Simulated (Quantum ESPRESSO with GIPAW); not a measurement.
## Solid-state NMR of TeO2 by GIPAW

Aim: the magnetic shielding of every site in TeO2.

Main program and level: Quantum ESPRESSO with GIPAW 8.0dev (patched build); DFT, PBEsol, plane-wave PAW (pslibrary 1.0.0 recipes), scalar-relativistic, GIPAW; a patched development version of the program.

### 1. Set-up

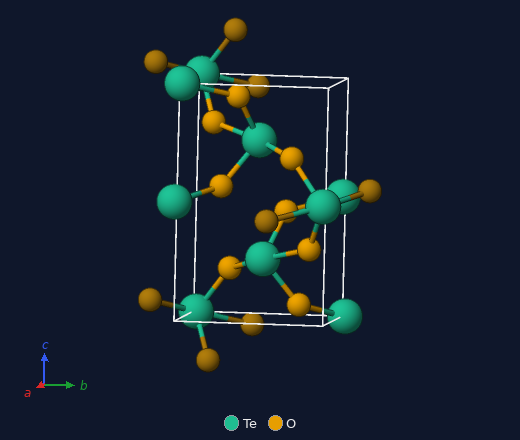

The starting structure, seen slightly off an axis (tellurium teal, oxygen orange). Some periodic images of atoms are drawn too.

Structure file:

```cif
data_structure
_symmetry_space_group_name_H-M 'P4_12_12'
_symmetry_Int_Tables_number 92
_cell_length_a 4.7960
_cell_length_b 4.7960
_cell_length_c 7.6260
_cell_angle_alpha 90.000
_cell_angle_beta 90.000
_cell_angle_gamma 90.000
_cell_volume 175.41
loop_
_atom_site_label
_atom_site_type_symbol
_atom_site_symmetry_multiplicity
_atom_site_Wyckoff_symbol
_atom_site_fract_x
_atom_site_fract_y
_atom_site_fract_z
_atom_site_occupancy
Te1 Te 4 a 0.51888 0.48112 0.75000 1
O1 O 8 b 0.25245 0.13730 0.80740 1
```

The cell is an entry of the Crystallography Open Database; it need not be the form that is stable at ambient conditions.

This structure had its atoms relaxed beforehand (DFT, PBEsol, plane-wave PAW (pslibrary 1.0.0 recipes), Quantum ESPRESSO with GIPAW), starting from the database entry, since shieldings follow bond lengths closely.

### 2. Self-consistent run

First the ground state. The response equations take the occupied wavefunctions as exact, so conv_thr is set much tighter than for an energy. No empty states are asked for: the response is solved without them. The mesh has a spacing of 0.22 Å⁻¹ at most. The PAW files were made with ld1.x from the pslibrary 1.0.0 recipes, with GIPAW reconstruction switched on.

scf.in

```
&control
  calculation = 'scf'
  prefix = 'x'
  outdir = './tmp/'
  pseudo_dir = './'
/
&system
  ibrav = 0
  nat = 12
  ntyp = 2
  ecutwfc = 55
  ecutrho = 330
  nbnd = 36
/
&electrons
  conv_thr = 1.0d-10
  mixing_beta = 0.7
  electron_maxstep = 100
/
ATOMIC_SPECIES
  Te 127.600 Te.pbesol-n-kjpaw_psl.1.0.0-gipaw.UPF
  O 15.999 O.pbesol-n-kjpaw_psl.1.0.0-gipaw.UPF
CELL_PARAMETERS angstrom
  4.79600000 0.00000000 0.00000000
  0.00000000 4.79600000 0.00000000
  0.00000000 0.00000000 7.62600000
ATOMIC_POSITIONS crystal
  Te 0.51887799 0.48112201 0.75000000
  Te 0.98112201 0.98112201 0.50000000
  Te 0.48112201 0.51887799 0.25000000
  Te 0.01887799 0.01887799 -0.00000000
  O 0.25244981 0.13729770 0.80739673
  O 0.36270230 0.75244981 0.05739673
  O 0.74755019 0.86270230 0.30739673
  O 0.63729770 0.24755019 0.55739673
  O 0.75244981 0.36270230 0.94260327
  O 0.86270230 0.74755019 0.69260327
  O 0.24755019 0.63729770 0.44260327
  O 0.13729770 0.25244981 0.19260327
K_POINTS automatic
  6 6 4 0 0 0
```

Run with:

```console
$ mpirun -np 4 pw.x -nk 4 -in scf.in > scf.out
```

Log:

```text
[...]
as large as its charge; the limit is 4.5
     Functions over the limit replaced by smooth ones with the moment of the charge, as mend_augmentation asks: 2
     This moves results (see INPUT_PW). Waves and levels in the save fit builds from 8.0dev_s219 on
     using ibrav=0 with symmetry is DISCOURAGED, use correct ibrav instead

     bravais-lattice index     =            0
     lattice parameter (alat)  =       9.0631  a.u.
     unit-cell volume          =    1183.7275 (a.u.)^3
     number of atoms/cell      =           12
     number of atomic types    =            2
     number of electrons       =        72.00
     number of Kohn-Sham states=           36
     kinetic-energy cutoff     =      55.0000  Ry
     charge density cutoff     =     330.0000  Ry
     scf convergence threshold =      1.0E-10
     mixing beta               =       0.7000
     number of iterations used =            8  plain     mixing
     Exchange-correlation= SLA-PW-PSX-PSC
                           (   1   4  10   8   0   0   0)
[...]
Te                6.00   127.60000     Te( 1.00)
     O                 6.00    15.99900     O ( 1.00)

      8 Sym. Ops. (no inversion) found ( 6 have fractional translation)
[...]
number of k points=    30
[...]
Dense  grid:   119859 G-vectors     FFT dimensions: (  54,  54,  96)

     Smooth grid:    65301 G-vectors     FFT dimensions: (  48,  48,  72)

     Initial potential from superposition of free atoms

     starting charge      71.9992, renormalised to      72.0000
     Starting wfcs are   48 randomized atomic wfcs

     Self-consistent Calculation

     iteration #  1     ecut=    55.00 Ry     beta= 0.70
     Davidson diagonalization with overlap
     ethr =  1.00E-02,  avg # of iterations =  2.0

     total energy              =   -1753.12422398 Ry
     estimated scf accuracy    <       4.57828335 Ry

     iteration #  2     ecut=    55.00 Ry     beta= 0.70
     Davidson diagonalization with overlap
     ethr =  6.36E-03,  avg # of iterations =  6.8

     total energy              =   -1755.66271698 Ry
     estimated scf accuracy    <       2.42436337 Ry

     iteration #  3     ecut=    55.00 Ry     beta= 0.70
     Davidson diagonalization with overlap
     ethr =  3.37E-03,  avg # of iterations =  2.0

     total energy              =   -1755.58064170 Ry
     estimated scf accuracy    <       0.63083803 Ry

[...]
c_bands:  2 eigenvalues not converged
     c_bands:  1 eigenvalues not converged
     c_bands:  2 eigenvalues not converged
     c_bands:  3 eigenvalues not converged
     c_bands: 19 eigenvalues not converged on the other pools
[...]
total energy              =   -1756.11007670 Ry
[...]
iteration # 39     ecut=    55.00 Ry     beta= 0.70
     Davidson diagonalization with overlap
     ethr =  3.94E-13,  avg # of iterations =  8.9

     total energy              =   -1756.11007670 Ry
     estimated scf accuracy    <          1.7E-10 Ry

     iteration # 40     ecut=    55.00 Ry     beta= 0.70
     Davidson diagonalization with overlap
     ethr =  2.31E-13,  avg # of iterations =  4.8

     End of self-consistent calculation
     [one-electron energies left out]

!    total energy              =   -1756.11007670 Ry
     total all-electron energy =    -55533.627532 Ry
     estimated scf accuracy    <          3.3E-11 Ry

     The total energy is the sum of the following terms:
     one-electron contribution =     -82.60484916 Ry
     hartree contribution      =      89.35929138 Ry
     xc contribution           =    -124.85118284 Ry
     ewald contribution        =    -248.64180116 Ry
     one-center paw contrib.   =   -1389.37153491 Ry

     convergence has been achieved in  40 iterations
[...]
JOB DONE.
```

Elapsed: 6.6 min, on 4 MPI ranks of Arm Neoverse V2, shared host; peak memory 1.1 GiB; 27 min of CPU time.

It converged in 40 cycles to an estimated accuracy of 3e-11 Ry, on 30 irreducible k-points.

### 3. GIPAW: job nmr

A uniform field breaks periodicity, so gipaw.x applies it as a wave of small q and takes the limit. It solves for the first-order states, builds the induced current and gets the field at each nucleus by Biot–Savart; the PAW spheres add what the smooth waves miss near the nuclei. pawproj makes the reconstruction use the PAW data sets' own projectors.

nmr.in

```
&inputgipaw
  job = 'nmr'
  prefix = 'x'
  tmp_dir = './tmp/'
  restart_mode = 'from_scratch'
  verbosity = 'low'
  q_gipaw = 0.01
  spline_ps = .true.
  conv_threshold = 1.0d-11
  use_nmr_macroscopic_shape = .false.
  pawproj(1) = .true.
  pawproj(2) = .true.
/
```

Run with:

```console
$ mpirun -np 4 gipaw.x -in nmr.in > nmr.out
```

Log:

```text
[banner, memory and clock lines left out]
[a note of our patched build left out]

     Parallelizing q-star over 1 images

     IMPORTANT: XC functional enforced from input :
     Exchange-correlation= PBESOL
                           (   1   4  10   8   0   0   0)
     Any further DFT definition will be discarded
     Please, verify this is what you really want

     In Te.pbesol-n-kjpaw_psl.1.0.0-gipaw.UPF the largest augmentation function (projectors 2 and 3, L = 1) is 8.4 times
     as large as its charge; the limit is 4.5
     Functions over the limit replaced by smooth ones with the moment of the charge, as in the saved run: 2

[...]
alpha_pv=     39.2573 eV

     spline_ps is .false., expect some extrapolation errors

     q-space interpolation up to    66.00 Rydberg

     GIPAW job: nmr
     NMR macroscopic correction: no
[...]
Computing the magnetic susceptibility     isolve=0    ethr=  0.1000E-10
     Starting from scratch
     k-point #    1 of    30      pool #  1    cpu time:       1.2
[...]
End of magnetic susceptibility calculation

     f-sum rule (1st term):
           -71.1262          0.0000          0.0000
             0.0000        -71.1262          0.0000
             0.0000          0.0000        -71.2024

     f-sum rule (2nd term):
            -1.9198          0.0000          0.0000
             0.0000         -1.9198          0.0000
             0.0000          0.0000         -1.8431

     f-sum rule (should be   -73.0427):
           -73.0460          0.0000          0.0000
             0.0000        -73.0460          0.0000
             0.0000          0.0000        -73.0455

[... susceptibilities left out ...]
     Contributions to the NMR chemical shifts: -------------------------------

     Macroscopic shape contribution in ppm:                    0.00
             0.0000          0.0000          0.0000
             0.0000          0.0000          0.0000
             0.0000          0.0000          0.0000

     Core contribution in ppm:

     Atom  1  Te  pos: (  0.518878  0.481122  1.192556)  core sigma:        5552.72
     Atom  2  Te  pos: (  0.981122  0.981122  0.795038)  core sigma:        5552.72
     Atom  3  Te  pos: (  0.481122  0.518878  0.397519)  core sigma:        5552.72
     Atom  4  Te  pos: (  0.018878  0.018878  0.000000)  core sigma:        5552.72
     Atom  5  O   pos: (  0.252450  0.137298  1.283821)  core sigma:         270.50
     Atom  6  O   pos: (  0.362702  0.752450  0.091265)  core sigma:         270.50
     Atom  7  O   pos: (  0.747550  0.862702  0.488784)  core sigma:         270.50
     Atom  8  O   pos: (  0.637298  0.247550  0.886303)  core sigma:         270.50
     Atom  9  O   pos: (  0.752450  0.362702  1.498810)  core sigma:         270.50
     Atom 10  O   pos: (  0.862702  0.747550  1.101291)  core sigma:         270.50
     Atom 11  O   pos: (  0.247550  0.637298  0.703772)  core sigma:         270.50
     Atom 12  O   pos: (  0.137298  0.252450  0.306254)  core sigma:         270.50

     Bare contribution in ppm:

     Atom  1  Te  pos: (  0.518878  0.481122  1.192556)  bare sigma:         -11.18
[...]
Atom  2  Te  pos: (  0.981122  0.981122  0.795038)  bare sigma:         -11.18
[...]
Atom  3  Te  pos: (  0.481122  0.518878  0.397519)  bare sigma:         -11.18
[...]
Atom  4  Te  pos: (  0.018878  0.018878  0.000000)  bare sigma:         -11.18
[...]
Atom  5  O   pos: (  0.252450  0.137298  1.283821)  bare sigma:           0.03
[...]
Atom  6  O   pos: (  0.362702  0.752450  0.091265)  bare sigma:           0.03
[...]
Atom  7  O   pos: (  0.747550  0.862702  0.488784)  bare sigma:           0.03
[...]
Atom  8  O   pos: (  0.637298  0.247550  0.886303)  bare sigma:           0.03
[...]
Atom  9  O   pos: (  0.752450  0.362702  1.498810)  bare sigma:           0.03
[...]
Atom 10  O   pos: (  0.862702  0.747550  1.101291)  bare sigma:           0.03
[...]
Atom 11  O   pos: (  0.247550  0.637298  0.703772)  bare sigma:           0.03
[...]
Atom 12  O   pos: (  0.137298  0.252450  0.306254)  bare sigma:           0.03
[...]
Diamagnetic contribution in ppm:

     Atom  1  Te  pos: (  0.518878  0.481122  1.192556)  dia sigma:         -10.66
[...]
Atom  2  Te  pos: (  0.981122  0.981122  0.795038)  dia sigma:         -10.66
[...]
Atom  3  Te  pos: (  0.481122  0.518878  0.397519)  dia sigma:         -10.66
[...]
Atom  4  Te  pos: (  0.018878  0.018878  0.000000)  dia sigma:         -10.66
[...]
Atom  5  O   pos: (  0.252450  0.137298  1.283821)  dia sigma:          16.99
[...]
Atom  6  O   pos: (  0.362702  0.752450  0.091265)  dia sigma:          16.99
[...]
Atom  7  O   pos: (  0.747550  0.862702  0.488784)  dia sigma:          16.99
[...]
Atom  8  O   pos: (  0.637298  0.247550  0.886303)  dia sigma:          16.99
[...]
Atom  9  O   pos: (  0.752450  0.362702  1.498810)  dia sigma:          16.99
[...]
Atom 10  O   pos: (  0.862702  0.747550  1.101291)  dia sigma:          16.99
[...]
Atom 11  O   pos: (  0.247550  0.637298  0.703772)  dia sigma:          16.99
[...]
Atom 12  O   pos: (  0.137298  0.252450  0.306254)  dia sigma:          16.99
[...]
Paramagnetic contribution in ppm:

     Atom  1  Te  pos: (  0.518878  0.481122  1.192556)  para sigma:       -4584.99
[...]
Atom  2  Te  pos: (  0.981122  0.981122  0.795038)  para sigma:       -4584.99
[...]
Atom  3  Te  pos: (  0.481122  0.518878  0.397519)  para sigma:       -4584.99
[...]
Atom  4  Te  pos: (  0.018878  0.018878  0.000000)  para sigma:       -4584.99
[...]
Atom  5  O   pos: (  0.252450  0.137298  1.283821)  para sigma:         -49.14
[...]
Atom  6  O   pos: (  0.362702  0.752450  0.091265)  para sigma:         -49.14
[...]
Atom  7  O   pos: (  0.747550  0.862702  0.488784)  para sigma:         -49.14
[...]
Atom  8  O   pos: (  0.637298  0.247550  0.886303)  para sigma:         -49.14
[...]
Atom  9  O   pos: (  0.752450  0.362702  1.498810)  para sigma:         -49.14
[...]
Atom 10  O   pos: (  0.862702  0.747550  1.101291)  para sigma:         -49.14
[...]
Atom 11  O   pos: (  0.247550  0.637298  0.703772)  para sigma:         -49.14
[...]
Atom 12  O   pos: (  0.137298  0.252450  0.306254)  para sigma:         -49.14
[...]
Paramagnetic US occ-occ contribution in ppm:

     Atom  1  Te  pos: (  0.518878  0.481122  1.192556)  para_oo sigma:         -11.06
[...]
Atom  2  Te  pos: (  0.981122  0.981122  0.795038)  para_oo sigma:         -11.06
[...]
Atom  3  Te  pos: (  0.481122  0.518878  0.397519)  para_oo sigma:         -11.06
[...]
Atom  4  Te  pos: (  0.018878  0.018878  0.000000)  para_oo sigma:         -11.06
[...]
Atom  5  O   pos: (  0.252450  0.137298  1.283821)  para_oo sigma:          -3.63
[...]
Atom  6  O   pos: (  0.362702  0.752450  0.091265)  para_oo sigma:          -3.63
[...]
Atom  7  O   pos: (  0.747550  0.862702  0.488784)  para_oo sigma:          -3.63
[...]
Atom  8  O   pos: (  0.637298  0.247550  0.886303)  para_oo sigma:          -3.63
[...]
Atom  9  O   pos: (  0.752450  0.362702  1.498810)  para_oo sigma:          -3.63
[...]
Atom 10  O   pos: (  0.862702  0.747550  1.101291)  para_oo sigma:          -3.63
[...]
Atom 11  O   pos: (  0.247550  0.637298  0.703772)  para_oo sigma:          -3.63
[...]
Atom 12  O   pos: (  0.137298  0.252450  0.306254)  para_oo sigma:          -3.63
[...]
Paramagnetic US L_R Q_R contribution in ppm:

     Atom  1  Te  pos: (  0.518878  0.481122  1.192556)  para_lq sigma:         509.41
[...]
Atom  2  Te  pos: (  0.981122  0.981122  0.795038)  para_lq sigma:         509.41
[...]
Atom  3  Te  pos: (  0.481122  0.518878  0.397519)  para_lq sigma:         509.41
[...]
Atom  4  Te  pos: (  0.018878  0.018878  0.000000)  para_lq sigma:         509.41
[...]
Atom  5  O   pos: (  0.252450  0.137298  1.283821)  para_lq sigma:        -222.11
[...]
Atom  6  O   pos: (  0.362702  0.752450  0.091265)  para_lq sigma:        -222.11
[...]
Atom  7  O   pos: (  0.747550  0.862702  0.488784)  para_lq sigma:        -222.11
[...]
Atom  8  O   pos: (  0.637298  0.247550  0.886303)  para_lq sigma:        -222.11
[...]
Atom  9  O   pos: (  0.752450  0.362702  1.498810)  para_lq sigma:        -222.11
[...]
Atom 10  O   pos: (  0.862702  0.747550  1.101291)  para_lq sigma:        -222.11
[...]
Atom 11  O   pos: (  0.247550  0.637298  0.703772)  para_lq sigma:        -222.11
[...]
Atom 12  O   pos: (  0.137298  0.252450  0.306254)  para_lq sigma:        -222.11
[...]
Total NMR chemical shifts in ppm: ---------------------------------------
     (adopting the Simpson convention for anisotropy and asymmetry)-----------

     Atom  1  Te  pos: (  0.518878  0.481122  1.192556)  Total sigma:        1444.24
          1476.0498       -370.6858        141.1064
          -370.6858       1476.0498        141.1064
           108.1428        108.1428       1380.6094

     Te      1    anisotropy:   -637.29    eta:    0.8947
[...]
Atom  2  Te  pos: (  0.981122  0.981122  0.795038)  Total sigma:        1444.24
[... its tensor is left out ...]
     Atom  3  Te  pos: (  0.481122  0.518878  0.397519)  Total sigma:        1444.24
[... its tensor is left out ...]
     Atom  4  Te  pos: (  0.018878  0.018878  0.000000)  Total sigma:        1444.24
[... its tensor is left out ...]
     Atom  5  O   pos: (  0.252450  0.137298  1.283821)  Total sigma:          12.65
            23.1771         -2.8410        -15.3106
             3.5071         26.1571        -23.3790
           -20.0617        -35.5756        -11.3964

     O       5    anisotropy:    -66.86    eta:    0.5069
[...]
Atom  6  O   pos: (  0.362702  0.752450  0.091265)  Total sigma:          12.65
[... its tensor is left out ...]
     Atom  7  O   pos: (  0.747550  0.862702  0.488784)  Total sigma:          12.65
[... its tensor is left out ...]
     Atom  8  O   pos: (  0.637298  0.247550  0.886303)  Total sigma:          12.65
[... its tensor is left out ...]
     Atom  9  O   pos: (  0.752450  0.362702  1.498810)  Total sigma:          12.65
[... its tensor is left out ...]
     Atom 10  O   pos: (  0.862702  0.747550  1.101291)  Total sigma:          12.65
[... its tensor is left out ...]
     Atom 11  O   pos: (  0.247550  0.637298  0.703772)  Total sigma:          12.65
[... its tensor is left out ...]
     Atom 12  O   pos: (  0.137298  0.252450  0.306254)  Total sigma:          12.65
[... its tensor is left out ...]
```

It took 35 min on 4 MPI ranks; peak memory 0.56 GiB.

The f-sum rule is met to 0.0033 of 73.0 (0.005 %). Converged shieldings require that this miss be small, but a small miss does not prove them. This build smooths some augmentation functions of the files as it reads them, which, it says, moves results; by how much was not measured here.

From the symmetric part of each tensor, with principal values σ11 ≤ σ22 ≤ σ33: σ_iso is their mean, the span is σ33 − σ11 and the skew 3(σ_iso − σ22)/span. (gipaw.x prints an anisotropy in another convention.)

```tsv
site	atom no.	atoms in cell	σ_iso (ppm)	span (ppm)	skew
Te	1	4	1444	827	-0.08
O	5	8	12.6	78.2	-0.42
```

The macroscopic shape term is switched off. For a spherical sample the valence susceptibility of this run would add about 7 ppm to every site, a rough estimate, since the susceptibility converges slowly and lacks part of the PAW terms. Differences within the crystal don't depend on it, but shieldings of different compounds can't be compared to better than a few ppm without it.

In this run the largest span among the lighter atoms is that of O (site symmetry 1), with principal values -31.9, 23.6 and 46.2 ppm.

How the isotropic values are made up (ppm). The core part is that of the free atom's core; bare is the current of the smooth valence states; the last two are what the PAW spheres add to the diamagnetic and the paramagnetic current:

```tsv
site	core	bare	reconstruction, dia	reconstruction, para
Te	5552.7	-11.2	-10.7	-4086.6
O	270.5	0.0	17.0	-274.9
```

17O also has a quadrupolar coupling here. It is not given: on PAW files the efg job of this gipaw.x leaves out the augmentation charge of neighbouring atoms and can miss by tens of per cent.

### 4. NMR parameters by site

Covalently bonded atoms count as neighbours within 1.18 times the sum of their radii. Otherwise a cation's neighbours lie within 1.2 times its shortest bond (1.3 for large cations, each anion's radius taken off where they differ), and an anion's are the cations that count it.

```tsv
site	atom no.	atoms in cell	surroundings	bonds (Å)	σ_iso (ppm)
Te	1	4	TeO4	1.93 to 2.13	1444
O	5	8	bound to Te2	1.93 to 2.13	12.6
```

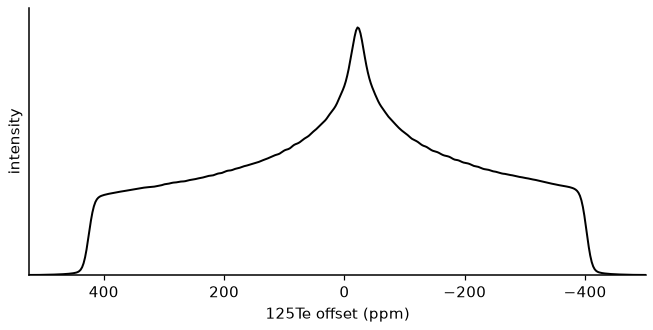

Simulated spectrum: 125Te static powder, 9.4 T (127.3 MHz), lines broadened by 17 ppm; the axis counts ppm from the isotropic position of Te, as −Δσ; rigid lattice, with dipolar and J couplings left out. Most prominent maxima (ppm: height): -22: 1.00.

### 5. What came out

```
17O shielding without shape term   : 12.6 ppm
125Te shielding without shape term : 1444 ppm
```

17O has one site (bound to Te2), with isotropic shielding 12.6 ppm (shape term left out). A shift needs a reference, δ = σ_ref − σ, fixed on measured compounds; for 17O of this kind at this level too few were at hand, or they scattered too widely about a line, so none is given. No sound run at another cutoff or mesh is at hand, so convergence rests on the f-sum rule and on experience with these files. Spin-orbit coupling is missing, which matters for Te and for the light atoms bound to such centres. The scalar-relativistic files are used with non-relativistic response operators, which weighs most on the heavy atoms' own shieldings. This build of gipaw.x prints that it is not audited and that its numbers are no references by themselves. It also reports spline_ps as false although the input sets it; why was not traced. pw.x warned of eigenvalues not converged in some cycles of 1 ground-state run, which then met the threshold.

[Banner, clock, file and message-heading lines were taken out of the pw.x and gipaw.x logs.]

[Logs are printed without paths, hosts, clocks, repeated set-up lines and the standing remarks that a program may print on its own settings, such as how far it seeks lower states.]

[Hosts, paths, dates, database ids (printed as entryN), source tags and the programs' standing remarks are cut or masked in the printed files.]

[Where no reference line passes its bar on scatter, no shift is given, so a measured shift of this compound may stand uncompared.]
